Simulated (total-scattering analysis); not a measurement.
# Neighbours in disordered Al₇₈Mg₂₂

Disordered Al₇₈Mg₂₂ at 580 K, in a periodic box of 400 atoms; classical molecular dynamics, MEAM Al-Si-Mg-Cu-Fe potential (Jelinek et al., Phys. Rev. B 85, 245102 (2012)). The density is 2.13 g/cm³. All curves are averages over 8.0 ps. How it was made: 400 atoms placed at random at 2.16 g/cm³, melted at 1260 K for 8 ps, cooled at 200 K/ps.

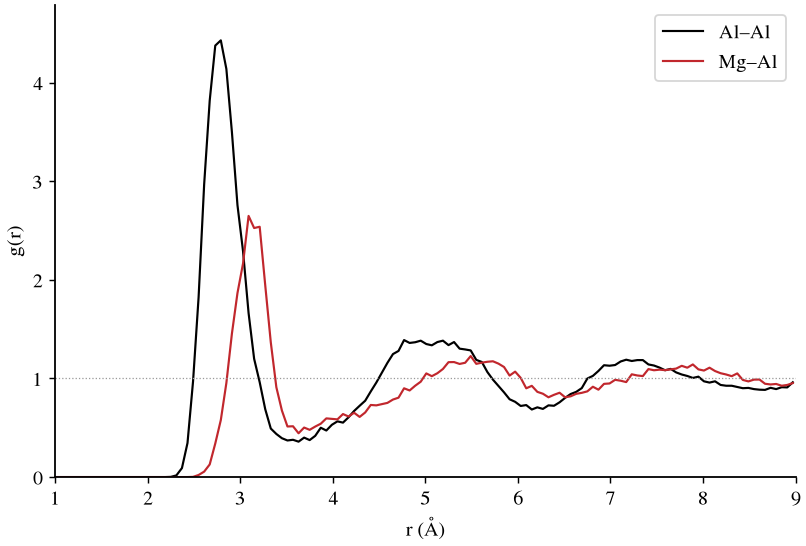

The Al–Al curve has its first peak at 2.77 Å and its first minimum at 3.58 Å. Counting up to there gives 8.93 Al atoms around each Al. g(r) doesn't fall to zero there (it stays at 0.37), so the count depends somewhat on where the shell is taken to end. At larger r the curves settle towards 1, since the order is only local. Mg–Mg is left out. Where g is still large at the end of a shell, the count depends much on where that end is set.

```
pair a–b  first peak (Å)  end of the first shell (Å)  g there  b around a  a around b
   Al–Al            2.77                        3.58     0.37        8.93        8.93
   Mg–Al            3.11                        3.66     0.48        6.17        1.71
```

Unless a measurement is named, the values are calculated.

Run time: 70 s on 1 thread of Arm Neoverse V2, shared host (LAMMPS, dynamics of 27345 steps in all, Mg87Al313, 400 atoms).
